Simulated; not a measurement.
## BaMn2Sb2: which magnetic order is lowest

Wanted: the moments of BaMn2Sb2 and the energy of each order that was tried.

Main program and level: unnamed code; PBEsol; plane-wave spin-polarised DFT, collinear, default PAW files, self-consistent single point.

In doubt: warnings of the run leave room for a lower electronic state, so energies may not be the lowest and differences between runs may mislead.

**1. Starting point**

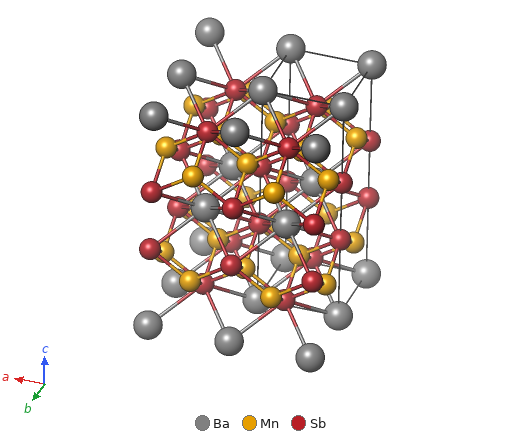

The starting structure, seen from a free direction (barium grey, manganese orange, antimony red). 2×2×1 cells are drawn. This picture shows the conventional cell, with its axes. Some periodic images of atoms are drawn too.

**2. Order 1, typed as ferro ++**

The first start has every moment pointing the same way.

input.yaml reads:

```yaml
crystal:
  lattice:
    - [-2.265153, 2.265153, 6.471912]
    - [2.265153, -2.265153, 6.471912]
    - [2.265153, 2.265153, -6.471912]
  atoms:
    - { symbol: Ba, position: [0.0, 0.0, 0.0] }
    - { symbol: Mn, position: [0.75, 0.25, 0.5], spin: 3.5 }
    - { symbol: Mn, position: [0.25, 0.75, 0.5], spin: 3.5 }
    - { symbol: Sb, position: [0.636233, 0.636233, 0.0] }
    - { symbol: Sb, position: [0.363767, 0.363767, 0.0] }
magnetization:
  spin_polarized: true
kpoints:
  mp_grid: { grid: [10, 10, 10] }
hamiltonian:
  xc: pbesol
scf:
  occupations: { method: fermi_dirac, width: 0.1 }
checkpoint:
  write: ground.run
  compress: false
  write_wavefunctions: false
  write_every: 100000
```

Started as:

```console
$ dft run input.yaml --threads 4 --pin off --max-ram 15360MiB --backend cpu --events-out ev --progress --plain --runs-dir out
```

Numbers of over 12 decimals in the logs are rounded to 6 here.

Log:

```text
basis.fft_grid_basis auto: the FFT boxes are laid along the combinations [[1, 0, 1], [0, 1, 1], [0, 0, 1]] of the cell's own vectors, 4.530, 4.530 and 7.221 Å long. The dense box has 32×32×50 points. Along the cell's own vectors, as sized, it would have 50×50×50, 2.44 times as many. Of the 16 symmetry operations that the crystal satisfies within crystal.symmetry.tolerance (time reversal apart; of a slab, those that k [...]
Engine: dft, aarch64-unknown-linux-gnu
Pseudopotentials: kind: paw
Pseudopotential: Ba, paw, valence charge 10, recommended cutoff 420 eV (normal), Ba.paw
Pseudopotential: Mn, paw, valence charge 15, recommended cutoff 420 eV (normal), Mn.paw
Pseudopotential: Sb, paw, valence charge 15, recommended cutoff 420 eV (normal), Sb.paw
Functional definition: PBEsol
  exchange = pbesol_x
  correlation = pbesol_c
Crystal: 5 atoms, lattice volume = 132.827 Å³
Basis set: ecut = 420 eV, 2573 PW (Γ), FFT grids on a1+a3, a2+a3, a3
Bands: 47, of which v1, the nominal top of the filled ones, is band 35 counted from 1 (34 counted from 0)
Symmetry: 16 space group operations
Space group: I4/mmm (ITA 139), of the structure as read, at distance tolerance 5.1e-5 Å
Magnetic group: BNS 139.531 (UNI 1191), of the structure as read, at distance tolerance 5.1e-5 Å
k-points: 102 of 1000
Non-local potential: Ba, projectors of the file, l = 0: 3, l = 1: 2, l = 2: 2, l = 3: 2
Non-local potential: Mn, projectors of the file, l = 0: 3, l = 1: 2, l = 2: 3, l = 3: 1
Non-local potential: Sb, projectors of the file, l = 0: 2, l = 1: 2, l = 2: 2, l = 3: 2
PAW form: soft (Blöchl's): semilocal exchange-correlation on the pseudo side does not see the compensation charge
PAW frozen core: Ba, regenerated for the run's functional, and the local potential with it (the file was generated under x = pbe(κ = 0.804, μ = 0.219515), c = pbe(β = 0.066725))
PAW frozen core: Mn, regenerated for the run's functional, and the local potential with it (the file was generated under x = pbe(κ = 0.804, μ = 0.219515), c = pbe(β = 0.066725))
PAW frozen core: Sb, regenerated for the run's functional, and the local potential with it (the file was generated under x = pbe(κ = 0.804, μ = 0.219515), c = pbe(β = 0.066725))
PAW one-centre angular grid: Ba, 194 points (default); XC on 64 Gauss nodes
PAW one-centre angular grid: Mn, 590 points (default); XC on 64 Gauss nodes
PAW one-centre angular grid: Sb, 590 points (default); XC on 64 Gauss nodes
Initial density: superposition of atomic densities (chi_scale 0.1, normalization cell, long waves kept (reshape's long-wave potential 0.01 eV rms))
Starting moments: Σ|m| = 7 μB on 2 of 5 sites
Initial wavefunctions: pseudopotential atomic-orbital guess
Functional: x = pbesol(κ = 0.804, μ = 0.123457), c = pbesol(β = 0.046)
SCF iter   1: F=—  HF=-26417.297322 eV  |F-HF|=—  |Δ(HF+E_count)|=         —  Δρ=3.60e-2 (↑3.60e-2 ↓2.01e-2)  dr2=3.64e0  dr2_m=6.11e-1  M=7.621 μB ∫|m|=7.989 μB  β_m=0.30  ethr=3.10e-3  ⟨swp⟩=10.8  Hψ=47466  notcnv=0  defer=17
Mixer restart at iter 1: flushing history
preconditioner: auto → Kerker (q_TF=auto, 2.452 Å⁻¹)  [metal: Δε(μ)=0.008 eV  Ē_g=7.909 eV  σ=0.100 eV  W_gap=0.02  n_scr=32 (ndim 8)  ℏωp=18.2 eV  f_vac=0.000  D(μ)=5.02/eV (n_scr^D=32)]
spin=Collinear: Kerker preconditioning applied to the charge; magnetization (m = ρ↑ − ρ↓) channel mixes plain (no charge-response kernel on spin).
SCF iter   2: F=—  HF=-26417.371508 eV  |F-HF|=—  |Δ(HF+E_count)|=   7.42e-2  Δρ=2.24e-2 (↑2.24e-2 ↓1.38e-2)  dr2=2.01e0  dr2_m=2.10e-1  M=7.551 μB ∫|m|=7.932 μB  β_m=0.57  ethr=3.10e-3  ⟨swp⟩=3.0  Hψ=14010  notcnv=0  defer=166
SCF iter   3: F=—  HF=-26417.552921 eV  |F-HF|=—  |Δ(HF+E_count)|=   1.81e-1  Δρ=5.01e-3 (↑4.13e-3 ↓5.01e-3)  dr2=2.14e-1  dr2_m=1.56e-3  M=7.463 μB ∫|m|=7.881 μB  β_m=0.73  ethr=2.87e-3  ⟨swp⟩=4.5  Hψ=21528  notcnv=0  defer=167
SCF iter   4: F=—  HF=-26417.538732 eV  |F-HF|=—  |Δ(HF+E_count)|=         —  Δρ=6.63e-3 (↑6.63e-3 ↓1.97e-3)  dr2=5.35e-2  dr2_m=9.13e-3  M=7.442 μB ∫|m|=7.873 μB  β_m=0.73  ethr=3.06e-4  ⟨swp⟩=3.6  Hψ=21627  notcnv=0  defer=247
Mixer restart at iter 4: flushing history
SCF iter   5: F=—  HF=-26417.546672 eV  |F-HF|=—  |Δ(HF+E_count)|=   7.94e-3  Δρ=4.28e-3 (↑4.28e-3 ↓1.02e-3)  dr2=3.23e-2  dr2_m=4.01e-3  M=7.517 μB ∫|m|=7.936 μB  β_m=0.60  ethr=7.65e-5  ⟨swp⟩=2.5  Hψ=19424  notcnv=0  defer=248
SCF iter   6: F=—  HF=-26417.534201 eV  |F-HF|=—  |Δ(HF+E_count)|=   1.25e-2  Δρ=1.02e-3 (↑7.52e-4 ↓1.02e-3)  dr2=4.20e-3  dr2_m=8.28e-5  M=7.515 μB ∫|m|=7.933 μB  β_m=0.80  ethr=4.61e-5  ⟨swp⟩=2.0  Hψ=18732  notcnv=0  defer=248
SCF iter   7: F=—  HF=-26417.536827 eV  |F-HF|=—  |Δ(HF+E_count)|=   2.63e-3  Δρ=5.92e-4 (↑5.54e-4 ↓5.92e-4)  dr2=6.31e-4  dr2_m=3.15e-4  M=7.560 μB ∫|m|=7.971 μB  β_m=0.90  ethr=6.00e-6  ⟨swp⟩=2.1  Hψ=18242  notcnv=0  defer=244
SCF iter   8: F=—  HF=-26417.536817 eV  |F-HF|=—  |Δ(HF+E_count)|=   9.31e-6  Δρ=1.69e-4 (↑1.69e-4 ↓1.19e-4)  dr2=1.13e-4  dr2_m=1.91e-6  M=7.567 μB ∫|m|=7.978 μB  β_m=0.90  ethr=9.02e-7  ⟨swp⟩=2.1  Hψ=15453  notcnv=0  defer=244
SCF iter   9: F=—  HF=-26417.536798 eV  |F-HF|=—  |Δ(HF+E_count)|=   1.97e-5  Δρ=1.06e-4 (↑3.65e-5 ↓1.06e-4)  dr2=2.99e-5  dr2_m=2.49e-6  M=7.567 μB ∫|m|=7.978 μB  β_m=0.95  ethr=1.62e-7  ⟨swp⟩=2.0  Hψ=15254  notcnv=0  defer=244
SCF iter  10: F=—  HF=-26417.536803 eV  |F-HF|=—  |Δ(HF+E_count)|=   4.97e-6  Δρ=1.37e-5 (↑1.07e-5 ↓1.37e-5)  dr2=8.16e-7  dr2_m=1.24e-7  M=7.566 μB ∫|m|=7.977 μB  β_m=0.98  ethr=4.28e-8  ⟨swp⟩=2.0  Hψ=13801  notcnv=0  defer=244
SCF iter  11: F=—  HF=-26417.536803 eV  |F-HF|=—  |Δ(HF+E_count)|=   1.47e-7  Δρ=6.65e-6 (↑2.79e-6 ↓6.65e-6)  dr2=1.96e-7  dr2_m=1.39e-8  M=7.566 μB ∫|m|=7.977 μB  β_m=0.99  ethr=1.17e-9  ⟨swp⟩=2.0  Hψ=13999  notcnv=0  defer=244
SCF iter  12: F=—  HF=-26417.536803 eV  |F-HF|=—  |Δ(HF+E_count)|=   3.94e-8  Δρ=3.59e-6 (↑3.59e-6 ↓1.34e-6)  dr2=3.76e-8  dr2_m=2.11e-9  M=7.566 μB ∫|m|=7.977 μB  β_m=0.99  ethr=2.80e-10  ⟨swp⟩=2.0  Hψ=12946  notcnv=0  defer=244
SCF iter  13: F=-26417.536803 eV  HF=-26417.536803 eV  |F-HF|=4.37e-9  |Δ(HF+E_count)|=   4.98e-9  Δρ=1.18e-6 (↑6.36e-7 ↓1.18e-6)  dr2=5.57e-9  dr2_m=1.30e-10  M=7.566 μB ∫|m|=7.977 μB  ethr=5.38e-11  ⟨swp⟩=2.0  Hψ=25568  notcnv=0
SCF 1 converged in 13 iterations: F = -26417.536803 eV  dr2 = 5.57e-9
  greatest PAW one-centre occupation: 1.002 electrons in one spin orbital (limit 2), on the Mn atom at site 2 (counted from 0), in its partial waves of l = 1
WARN: an SCF from antiferromagnetic starting moments (0.00, -3.61, 3.61, 0.00, 0.00 Bohr magnetons, atom by atom) was not made, by what the run has read of turns of its moments that order reads lower: the deck asks for what bars it, or types moments that do (magnetization.spin_polarized, in the input reference, names some of the keys), or the run goes by scf.lower_state_search: light, the default, which as a rule tries one only behind a close that has lost an order of both signs, or on which an open d or half-filled 4f shell of a PAW file has lost a moment that was set nearer to Hund's than to what is left; [rest of the remark cut]
SCF converged after 13 iterations
Magnetization: 7.5663 μB (38.7832 up, 31.2168 down)
Absolute magnetization: 7.9873 μB (∫|ρ↑−ρ↓|, with the PAW one-centre terms)
Spin contamination: 0.2910 ħ² per cell (⟨S²⟩ above its minimum at these occupations)
Per-site moments (μB) at R_I (Å): [(0.041482, 1.508382), (3.565892, 1.114469), (3.565892, 1.114469), (-0.053441, 1.114469), (-0.053441, 1.114469)]
Free energy (F): -26417.536803 eV
Harris-Foulkes:  -26417.536803 eV  (|F-HF|=4.37e-9)
Internal energy: -26417.391041 eV  (E = F + TS)
E sigma→0 (E₀):  -26417.463922 eV
Entropy (-TS):   -0.145762 eV (-29.152 meV/atom)
Fermi energy:    10.563951 eV
--- Per-component energies (eV) ---
  E_band       = -948.962345
  E_kinetic    = 1189.633634
  E_local      = -9379.590237  (includes V_loc(G=0)·N_el)
  E_nonlocal   = 1290.018758
  E_hartree    = 4103.979925
  E_xc         = -664.061966
  E_vxc        = -614.522232  (∫ρ·V_xc dr)
  E_paw        = -16693.966628  (= ΣΔE_a)
  E_vpaw       = -1642.468006  (= ΣTr[D̂ρ^β])
  E_aug_tail   = -0.000026  (compensation charges beyond the density's cutoff)
  E_ewald      = -6264.558950
  E_core_change = 1.154448  (= ΣΔE_core)
  E_smearing   = -0.145762  (= −TS)
  E_closure    = -0.000000  (closes the sum)
  Σ components = -26417.536803   (vs F -26417.536803, Δ=0.00e0)
```

Run time: 24 s. Hardware: 4 threads of Arm Neoverse V2, shared host; peak memory 1.1 GiB.

In the SCF lines HF is the Harris–Foulkes energy and dr2 the Hartree energy of the density residual, in eV; the loop may stop once dr2 is under the threshold and the program's other checks hold. Hψ counts applications of the Hamiltonian.

Site moment by atom:

| atom | site moment (μB) |
| --- | --- |
| Ba1 | 0.04 |
| Mn2 | 3.57 |
| Mn3 | 3.57 |
| Sb4 | -0.05 |
| Sb5 | -0.05 |

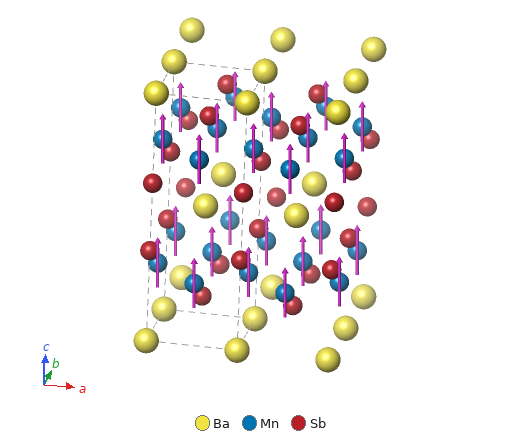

Site moment as arrows, the longest 3.57 μB. Up and down stand for the sign. Arrows give size and sign along the axis of quantisation, drawn up and down the page. 2×2×1 conventional cells are drawn. Some periodic images of atoms are drawn too.

The run ends ferromagnetic, with moments up to 3.57 μB.

**3. Order 2, typed as antiferro q=(0,0,1/2) +−−+**

Wavevectors q are in fractions of the reciprocal vectors of the first cell as typed.

Opposed moments come next; the k mesh has the same density, so that energies compare.

The cell is doubled to 10 atoms to hold this order.

input.yaml, the sections that differ from step 2:

```yaml
crystal:
  lattice:
    - [-2.265153, 2.265153, 6.471912]
    - [2.265153, -2.265153, 6.471912]
    - [4.530306, 4.530306, -12.943824]
  atoms:
    - { symbol: Ba, position: [0.0, 0.0, 0.0] }
    - { symbol: Ba, position: [0.0, 0.0, 0.5] }
    - { symbol: Mn, position: [0.75, 0.25, 0.25], spin: 3.5 }
    - { symbol: Mn, position: [0.75, 0.25, 0.75], spin: -3.5 }
    - { symbol: Mn, position: [0.25, 0.75, 0.25], spin: -3.5 }
    - { symbol: Mn, position: [0.25, 0.75, 0.75], spin: 3.5 }
    - { symbol: Sb, position: [0.636233, 0.636233, 0.0] }
    - { symbol: Sb, position: [0.636233, 0.636233, 0.5] }
    - { symbol: Sb, position: [0.363767, 0.363767, 0.0] }
    - { symbol: Sb, position: [0.363767, 0.363767, 0.5] }
kpoints:
  mp_grid: { grid: [10, 10, 5] }
output:
  write_density: true
  write_potential: true
  elf: true
  volumetric_format: npy
# magnetization, hamiltonian, scf, checkpoint: as in step 2
```

Log:

```text
[...]
Crystal: 10 atoms, lattice volume = 265.655 Å³
Basis set: ecut = 420 eV, 5155 PW (Γ)
Bands: 93, of which v1, the nominal top of the filled ones, is band 70 counted from 1 (69 counted from 0)
Symmetry: 8 space group operations
[...]
k-points: 93 of 500
[...]
Starting moments: Σ|m| = 14 μB on 4 of 10 sites
Starting magnetic order: antiferromagnet; a translation exchanges its spin sublattices: spin-degenerate at every k-point
[...]
SCF iter   1: F=—  HF=-52834.859323 eV  |F-HF|=—  |Δ(HF+E_count)|=         —  Δρ=3.08e-2 (↑3.08e-2 ↓3.08e-2)  dr2=6.59e0  dr2_m=1.50e0  M=0.000 μB ∫|m|=15.979 μB  β_m=0.30  ethr=3.10e-3  ⟨swp⟩=7.3  Hψ=37703  notcnv=0  defer=244
[...]
SCF iter  13: F=-52835.548073 eV  HF=-52835.548073 eV  |F-HF|=6.77e-10  |Δ(HF+E_count)|=   3.20e-9  Δρ=2.55e-7 (↑2.55e-7 ↓2.55e-7)  dr2=8.82e-10  dr2_m=7.97e-12  M=0.000 μB ∫|m|=15.940 μB  ethr=1.61e-11  ⟨swp⟩=11.5  Hψ=38292  notcnv=0
SCF 1 converged in 13 iterations: F = -52835.548073 eV  dr2 = 8.82e-10
[...]
SCF converged after 13 iterations
Magnetization: 0.0000 μB (70.0000 up, 70.0000 down)
Absolute magnetization: 15.9569 μB (∫|ρ↑−ρ↓|, with the PAW one-centre terms)
[...]
Per-site moments (μB) at R_I (Å): [(-7.477550080942212e-16, 1.508382), (7.477550080942212e-16, 1.508382), (3.628854, 1.114469), (-3.628854, 1.114469), (-3.628854, 1.114469), (3.628854, 1.114469), (2.477465997990053e-16, 1.114469), (-2.868420221426742e-16, 1.114469), (-1.3606021776727677e-16, 1.114469), (2.863845691110016e-16, 1.114469)]
Free energy (F): -52835.548073 eV
[...]
Internal energy: -52835.426002 eV  (E = F + TS)
E sigma→0 (E₀):  -52835.487037 eV
Entropy (-TS):   -0.122071 eV (-12.207 meV/atom)
Fermi energy:    10.500606 eV
[...]
--- Band table (eV; the first three rows and the last of 186) ---
  k-point 0 ↑: bands = [... 66 lower, 9.3066, 10.0360, 10.0619, 10.2647, 10.6923, 10.7820, 10.8538, 10.9486, ... 19 higher]
  k-point 1 ↑: bands = [... 66 lower, 9.4580, 9.6895, 10.1737, 10.3003, 10.7586, 10.8412, 11.0154, 11.2371, ... 19 higher]
  k-point 2 ↑: bands = [... 66 lower, 9.2903, 9.3575, 10.4239, 10.4702, 10.9963, 11.0487, 11.2270, 11.4120, ... 19 higher]
  k-point 92 ↓: bands = [... 66 lower, 9.5554, 9.5790, 9.6166, 9.8589, 10.8584, 11.1364, 11.1800, 11.2162, ... 19 higher]
```

The job ended after 82 s (4 threads; peak memory 2.9 GiB; 5.2 min of CPU time).

Site moment by atom:

| atom | site moment (μB) |
| --- | --- |
| Ba1 | 0.00 |
| Ba2 | 0.00 |
| Mn3 | 3.63 |
| Mn4 | -3.63 |
| Mn5 | -3.63 |
| Mn6 | 3.63 |
| Sb7 | 0.00 |
| Sb8 | 0.00 |
| Sb9 | 0.00 |
| Sb10 | 0.00 |

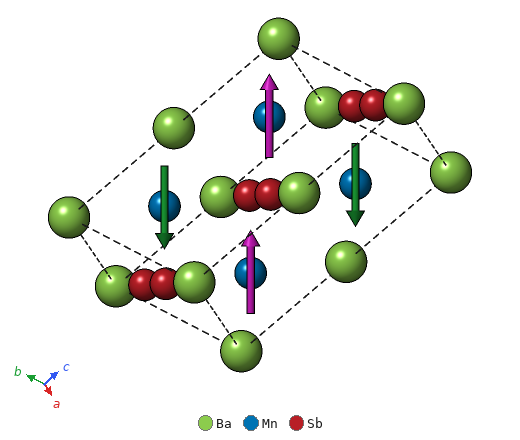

Site moment as arrows, the longest 3.63 μB. Up and down stand for the sign. Arrows give size and sign along the axis of quantisation, drawn up and down the page. The two directions have two colours. Some periodic images of atoms are drawn too.

The run ends antiferromagnetic, with moments up to 3.63 μB, 47.4 meV an atom below the first run in free energy.

**4. Order 3, typed as antiferro q=(1/2,1/2,1/2) +−−+**

A self-consistent run from these starting moments shows which magnetic state they lead to.

The cell is doubled to 10 atoms to hold this order.

This run holds the same structure in another cell (a 7.221 → 14.443 Å, b 7.221 → 12.944 Å, c 14.443 → 4.530 Å, α 143.4 → 90.0°, β 143.4 → 71.7°, γ 52.7 → 26.3°).

input.yaml, the sections that differ from step 3:

```yaml
crystal:
  lattice:
    - [-4.530306, 4.530306, 12.943824]
    - [0.0, 0.0, 12.943824]
    - [0.0, 4.530306, 0.0]
  atoms:
    - { symbol: Ba, position: [0.0, 0.0, 0.0] }
    - { symbol: Ba, position: [0.5, 0.0, 0.0] }
    - { symbol: Mn, position: [0.0, 0.25, 0.5], spin: 3.5 }
    - { symbol: Mn, position: [0.5, 0.25, 0.5], spin: -3.5 }
    - { symbol: Mn, position: [0.5, 0.75, 0.5], spin: -3.5 }
    - { symbol: Mn, position: [0.0, 0.75, 0.5], spin: 3.5 }
    - { symbol: Sb, position: [0.0, 0.636233, 0.0] }
    - { symbol: Sb, position: [0.5, 0.636233, 0.0] }
    - { symbol: Sb, position: [0.0, 0.363767, 0.0] }
    - { symbol: Sb, position: [0.5, 0.363767, 0.0] }
kpoints:
  mp_grid: { grid: [5, 10, 10] }
# magnetization, hamiltonian, scf, checkpoint: as in step 3
# output: removed
```

Log:

```text
[...]
Crystal: 10 atoms, lattice volume = 265.655 Å³
Basis set: ecut = 420 eV, 5195 PW (Γ), FFT grids on a1−a2−a3, a2, a3
Bands: 93, of which v1, the nominal top of the filled ones, is band 70 counted from 1 (69 counted from 0)
Symmetry: 16 space group operations
[...]
k-points: 63 of 500
[...]
Starting moments: Σ|m| = 14 μB on 4 of 10 sites
[...]
Free energy (F): -52835.828137 eV
[...]
Internal energy: -52835.649592 eV  (E = F + TS)
E sigma→0 (E₀):  -52835.738865 eV
Entropy (-TS):   -0.178545 eV (-17.854 meV/atom)
Fermi energy:    10.702834 eV
[...]
[key lines of the parts left out:]
SCF converged after 13 iterations
Magnetization: 0.0000 μB (70.0000 up, 70.0000 down)
```

The job ended after 50 s (4 threads; peak memory 2.2 GiB; 3.3 min of CPU time).

Site moment by atom:

| atom | site moment (μB) |
| --- | --- |
| Ba1 | 0.00 |
| Ba2 | 0.00 |
| Mn3 | 3.62 |
| Mn4 | -3.62 |
| Mn5 | -3.62 |
| Mn6 | 3.62 |
| Sb7 | 0.00 |
| Sb8 | 0.00 |
| Sb9 | 0.00 |
| Sb10 | 0.00 |

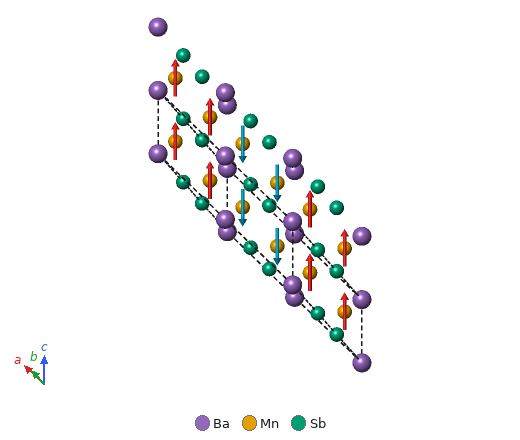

Site moment as arrows, the longest 3.62 μB. Up and down stand for the sign. Arrows give size and sign along the axis of quantisation, drawn up and down the page. The two directions have two colours. 1×1×2 cells are drawn. Some periodic images of atoms are drawn too.

The run ends antiferromagnetic, with moments up to 3.62 μB, 75.5 meV an atom below the first run in free energy.

[end of part 1 of 2]

[Logs and program files are shortened in this print: banners, set-up blocks, solver, clock and traceback lines can be left out without a mark of their own.]

[Logs are printed without paths, hosts, clocks, repeated set-up lines and the standing remarks that a program may print on its own settings, such as how far it seeks lower states.]

[Hosts, paths, dates, database ids (printed as entryN), source tags and the programs' standing remarks are cut or masked in the printed files.]

[Where a cell is said to come from a database of computed structures, the database is the Materials Project.]
